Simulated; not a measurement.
**Two runs on TiAl₃**

System: TiAl₃ (Amm2, 8 atoms in the cell).
Method of the first run: DFT PBEsol, scalar-relativistic, plane waves, PAW, PAW set soft_1, no spin polarisation.

The structure derives from a Materials Project entry. Text and figures count atoms from 1; the logs count them from 0 in places.

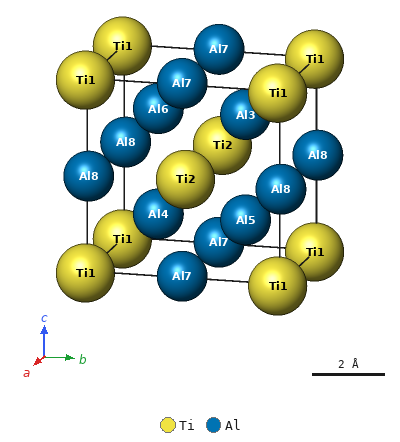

Fig. 1: The structure (spheres-only view of the cell of the calculation, seen slightly off an axis; atoms are numbered from 1 in the order of the input).

### The input, the first run
```yaml
crystal:
  lattice:
    - [-3.9479576782, 0.0, 0.0]
    - [0.0, 3.9479576782, 3.9479576782]
    - [0.0, 3.9479576782, -3.9479576782]
  atoms:
    - { symbol: Ti, position: [0.0, -0.01018248, -0.01018248] }
    - { symbol: Ti, position: [0.0, 0.51018248, 0.51018248] }
    - { symbol: Al, position: [0.5, 0.7268234598, 0.7731765402] }
    - { symbol: Al, position: [0.5, 0.2731765402, 0.2268234598] }
    - { symbol: Al, position: [0.5, 0.7268234598, 0.2268234598] }
    - { symbol: Al, position: [0.5, 0.2731765402, 0.7731765402] }
    - { symbol: Al, position: [1.0, 0.4931014824, 0.0068985176] }
    - { symbol: Al, position: [1.0, 0.0068985176, 0.4931014824] }
basis:
  ecutwfc: 520.0
kpoints:
  mp_grid: { grid: [10, 8, 8] }
hamiltonian:
  xc: pbesol
  pseudopotentials: { kind: paw, paw: { folder: soft_1 } }
scf:
  occupations: { method: gaussian, width: 0.15 }
output:
  forces: true
  stress: true
  eigenvalues: true
```

Command:
```bash
dft run input.yaml --threads 4 --pin off --max-ram 8192MiB --backend cpu --events-out ev --progress --plain --runs-dir out
```

Hardware: 4 threads of Arm Neoverse V1, 24 GiB of memory available, shared host.

### Output, shortened to warnings, some set-up lines, iterations and results (the first run)
```
Warning: [file] the record states the generating functional pbe (its physics header spells it `PBE`), which answers neither for hamiltonian.xc's functional nor for the pbesol family's — results may be inconsistent (PPs are generated against a specific XC)
Warning: [file] the record states the generating functional pbe (its physics header spells it `PBE`), which answers neither for hamiltonian.xc's functional nor for the pbesol family's — results may be inconsistent (PPs are generated against a specific XC)
Basis set: ecut = 520 eV, 3299 PW (Γ), exchange–correlation on 60×90×90 points (8 copies of the dense FFT grid, shifted against one another)
Symmetry: 4 space group operations
k-points: 126 of 640 (time reversal used)
Initial density: superposition of atomic densities (chi_scale 0.1, normalization cell, long waves kept (reshape's long-wave potential 0.00 eV rms))
[...]
SCF iter   1: F=—  HF=-8098.426039 eV  |F-HF|=—  |Δ(HF+E_count)|=         —  Δρ=3.37e-2  dr2=2.30e0  ethr=3.10e-3  ⟨swp⟩=6.4  Hψ=16695  notcnv=0
SCF iter   2: F=—  HF=-8097.876564 eV  |F-HF|=—  |Δ(HF+E_count)|=   5.49e-1  Δρ=2.08e-2  dr2=9.78e-1  ethr=3.10e-3  ⟨swp⟩=2.0  Hψ=5357  notcnv=0  defer=206
SCF iter   3: F=—  HF=-8097.484696 eV  |F-HF|=—  |Δ(HF+E_count)|=   3.92e-1  Δρ=2.48e-3  dr2=1.10e-2  ethr=2.33e-3  ⟨swp⟩=2.1  Hψ=5513  notcnv=0  defer=207
SCF iter   4: F=—  HF=-8097.480253 eV  |F-HF|=—  |Δ(HF+E_count)|=   4.44e-3  Δρ=6.45e-4  dr2=4.57e-4  ethr=2.62e-5  ⟨swp⟩=2.4  Hψ=5858  notcnv=0  defer=194
SCF iter   5: F=—  HF=-8097.480136 eV  |F-HF|=—  |Δ(HF+E_count)|=   1.17e-4  Δρ=1.14e-4  dr2=2.24e-5  ethr=1.09e-6  ⟨swp⟩=2.6  Hψ=5102  notcnv=0  defer=194
SCF iter   6: F=—  HF=-8097.480086 eV  |F-HF|=—  |Δ(HF+E_count)|=   5.01e-5  Δρ=2.61e-5  dr2=9.82e-7  ethr=5.33e-8  ⟨swp⟩=2.1  Hψ=4622  notcnv=0  defer=194
SCF iter   7: F=-8097.480086 eV  HF=-8097.480086 eV  |F-HF|=2.16e-8  |Δ(HF+E_count)|=   1.23e-7  Δρ=5.67e-6  dr2=3.86e-8  ethr=2.38e-10  ⟨swp⟩=10.4  Hψ=16277  notcnv=0
SCF 1 converged in 7 iterations: F = -8097.480086 eV  dr2 = 3.86e-8
SCF converged after 7 iterations
Free energy (F): -8097.480086 eV
Harris-Foulkes:  -8097.480086 eV  (|F-HF|=2.16e-8)
Internal energy: -8097.435355 eV  (E = F + TS)
E sigma→0 (E₀):  -8097.457720 eV
Entropy (-TS):   -0.044731 eV (-5.591 meV/atom)
Fermi energy:    10.349840 eV
--- Per-component energies (eV) ---
  E_band       = -293.606260
  E_kinetic    = 707.715872
  E_local      = -2489.729135  (includes V_loc(G=0)·N_el)
  E_nonlocal   = 189.221947
  E_hartree    = 1070.418340
  E_xc         = -459.392523
  E_vxc        = -471.758611  (∫ρ·V_xc dr)
  E_paw        = -4777.297371  (= ΣΔE_a)
  E_vpaw       = -369.897416  (= ΣTr[D̂ρ^β])
  E_aug_tail   = -0.000048  (compensation charges beyond the density's cutoff)
  E_ewald      = -2338.766041
  E_core_change = 0.393603  (= ΣΔE_core)
  E_smearing   = -0.044731  (= −TS)
  E_closure    = -0.000000  (closes the sum)
  Σ components = -8097.480086   (vs F -8097.480086, Δ=0.00e0)
--- Forces (eV/Å), atoms counted from 1 ---
  atom   1  Ti     0.00000000     0.44327993     0.05951652
  atom   2  Ti     0.00000000    -0.44327993     0.05951652
  atom   3  Al     0.00000000     0.00000000     1.70393123
  atom   4  Al     0.00000000     0.00000000    -1.85946333
  atom   5  Al     0.00000000     1.77853031    -0.02751213
  atom   6  Al     0.00000000    -1.77853031    -0.02751213
  atom   7  Al     0.00000000     0.00000000     0.20792752
  atom   8  Al     0.00000000     0.00000000    -0.11642377
  max |Σ_I F_I| component: 1.96e-5 eV/Å
--- Stress (GPa, compression-positive) ---
        1.188206       0.000000       0.000000
        0.000000       3.440254       0.000000
        0.000000       0.000000       2.919977
  P = ⅓ Tr σ = 2.5161 GPa (25.161 kbar)
```

The input of the second run differs as follows (lines with − go, lines with + come):
```diff
-    - { symbol: Ti, position: [0.0, -0.01018248, -0.01018248] }
-    - { symbol: Ti, position: [0.0, 0.51018248, 0.51018248] }
+    - { symbol: Ti, position: [0.0, -0.00339416, -0.00339416] }
+    - { symbol: Ti, position: [0.0, 0.50339416, 0.50339416] }
-    - { symbol: Al, position: [1.0, 0.4931014824, 0.0068985176] }
-    - { symbol: Al, position: [1.0, 0.0068985176, 0.4931014824] }
+    - { symbol: Al, position: [1.0, 0.4977004941, 0.0022995059] }
+    - { symbol: Al, position: [1.0, 0.0022995059, 0.4977004941] }
```

Predict how the results change.

With the same functional and potentials, the second run lies 5.0 meV per atom lower. The largest force goes from 1.859 to 1.799 eV/Å. The number of SCF iterations is the same.

### Output, shortened to warnings, some set-up lines, iterations and results (the second run)
```
Warning: [file] the record states the generating functional pbe (its physics header spells it `PBE`), which answers neither for hamiltonian.xc's functional nor for the pbesol family's — results may be inconsistent (PPs are generated against a specific XC)
Warning: [file] the record states the generating functional pbe (its physics header spells it `PBE`), which answers neither for hamiltonian.xc's functional nor for the pbesol family's — results may be inconsistent (PPs are generated against a specific XC)
Basis set: ecut = 520 eV, 3299 PW (Γ), exchange–correlation on 60×90×90 points (8 copies of the dense FFT grid, shifted against one another)
Symmetry: 4 space group operations
k-points: 126 of 640 (time reversal used)
Initial density: superposition of atomic densities (chi_scale 0.1, normalization cell, long waves kept (reshape's long-wave potential 0.00 eV rms))
[...]
SCF iter   1: F=—  HF=-8098.454844 eV  |F-HF|=—  |Δ(HF+E_count)|=         —  Δρ=3.38e-2  dr2=2.26e0  ethr=3.10e-3  ⟨swp⟩=6.4  Hψ=16654  notcnv=0
SCF iter   2: F=—  HF=-8097.912161 eV  |F-HF|=—  |Δ(HF+E_count)|=   5.43e-1  Δρ=2.07e-2  dr2=9.60e-1  ethr=3.10e-3  ⟨swp⟩=2.0  Hψ=5366  notcnv=0  defer=199
SCF iter   3: F=—  HF=-8097.524689 eV  |F-HF|=—  |Δ(HF+E_count)|=   3.87e-1  Δρ=2.49e-3  dr2=1.11e-2  ethr=2.29e-3  ⟨swp⟩=2.1  Hψ=5541  notcnv=0  defer=200
SCF iter   4: F=—  HF=-8097.520159 eV  |F-HF|=—  |Δ(HF+E_count)|=   4.53e-3  Δρ=6.46e-4  dr2=4.49e-4  ethr=2.65e-5  ⟨swp⟩=2.4  Hψ=5835  notcnv=0  defer=190
SCF iter   5: F=—  HF=-8097.520043 eV  |F-HF|=—  |Δ(HF+E_count)|=   1.16e-4  Δρ=1.16e-4  dr2=2.32e-5  ethr=1.07e-6  ⟨swp⟩=2.6  Hψ=5074  notcnv=0  defer=190
SCF iter   6: F=—  HF=-8097.519993 eV  |F-HF|=—  |Δ(HF+E_count)|=   4.93e-5  Δρ=2.70e-5  dr2=1.06e-6  ethr=5.52e-8  ⟨swp⟩=2.1  Hψ=4630  notcnv=0  defer=190
SCF iter   7: F=-8097.519993 eV  HF=-8097.519993 eV  |F-HF|=1.84e-8  |Δ(HF+E_count)|=   1.34e-7  Δρ=5.48e-6  dr2=3.51e-8  ethr=2.38e-10  ⟨swp⟩=10.3  Hψ=16159  notcnv=0
SCF 1 converged in 7 iterations: F = -8097.519993 eV  dr2 = 3.51e-8
SCF converged after 7 iterations
Free energy (F): -8097.519993 eV
Harris-Foulkes:  -8097.519993 eV  (|F-HF|=1.84e-8)
Internal energy: -8097.475784 eV  (E = F + TS)
E sigma→0 (E₀):  -8097.497889 eV
Entropy (-TS):   -0.044209 eV (-5.526 meV/atom)
Fermi energy:    10.357182 eV
--- Per-component energies (eV) ---
  E_band       = -293.565224
  E_kinetic    = 707.681855
  E_local      = -2487.659923  (includes V_loc(G=0)·N_el)
  E_nonlocal   = 189.196897
  E_hartree    = 1069.421204
  E_xc         = -459.379600
  E_vxc        = -471.743744  (∫ρ·V_xc dr)
  E_paw        = -4777.287521  (= ΣΔE_a)
  E_vpaw       = -369.886329  (= ΣTr[D̂ρ^β])
  E_aug_tail   = -0.000049  (compensation charges beyond the density's cutoff)
  E_ewald      = -2339.842252
  E_core_change = 0.393603  (= ΣΔE_core)
  E_smearing   = -0.044209  (= −TS)
  E_closure    = 0.000000  (closes the sum)
  Σ components = -8097.519993   (vs F -8097.519993, Δ=0.00e0)
--- Forces (eV/Å), atoms counted from 1 ---
  atom   1  Ti     0.00000000     0.14965061     0.01935492
  atom   2  Ti     0.00000000    -0.14965061     0.01935492
  atom   3  Al     0.00000000     0.00000000     1.74732860
  atom   4  Al     0.00000000     0.00000000    -1.79875977
  atom   5  Al     0.00000000     1.77268886    -0.00892339
  atom   6  Al     0.00000000    -1.77268886    -0.00892339
  atom   7  Al     0.00000000     0.00000000     0.07178207
  atom   8  Al     0.00000000     0.00000000    -0.04122068
  max |Σ_I F_I| component: 6.71e-6 eV/Å
--- Stress (GPa, compression-positive) ---
        1.053189       0.000000       0.000000
        0.000000       3.075838       0.000000
        0.000000       0.000000       3.017580
  P = ⅓ Tr σ = 2.3822 GPa (23.822 kbar)
```

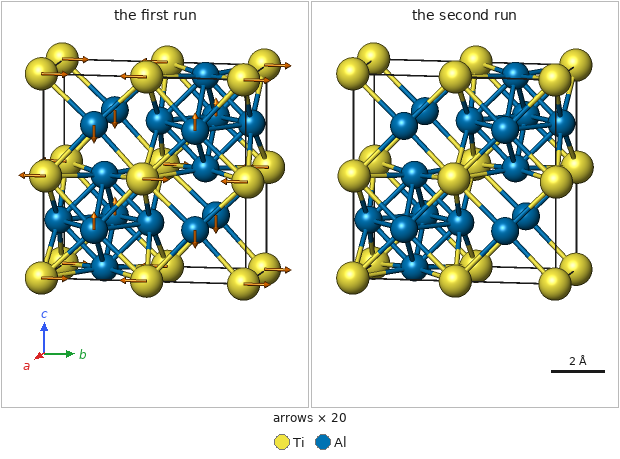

Fig. 2: The two input geometries at one scale (ball-and-stick view of the cell 2 times as large as that of the calculation, set on its symmetry axes, seen slightly off an axis). The orange arrows on the first give the shifts of the atoms relative to the cell, magnified 20 times. The largest moves, 0.054 Å, are those of Ti atoms. By element the largest moves are Ti 0.054 Å, Al 0.036 Å. The cell doesn't change. Among the contacts that change: Al–Ti 2.855 → 2.817 Å, Al–Ti 2.741 → 2.779 Å, Al–Al 2.702 → 2.678 Å, Al–Al 2.629 → 2.653 Å.

### The two runs side by side

| quantity | the first run | the second run |
| --- | --- | --- |
| outcome | converged | converged |
| free energy per atom (eV) | −1012.1850 | −1012.1900 |
| energy per atom, smearing taken to zero (eV) | −1012.1822 | −1012.1872 |
| gap on the mesh (eV) | 0.00 | 0.00 |
| pressure (GPa) | 2.52 | 2.38 |
| largest force (eV/Å) | 1.859 | 1.799 |
| SCF iterations | 7 | 7 |
| irreducible k-points | 126 | 126 |
| plane waves at Γ | 3299 | 3299 |
| wall time (shared host) | 16 s | 16 s |

For both runs: Warnings: the PAW datasets were made with another functional.
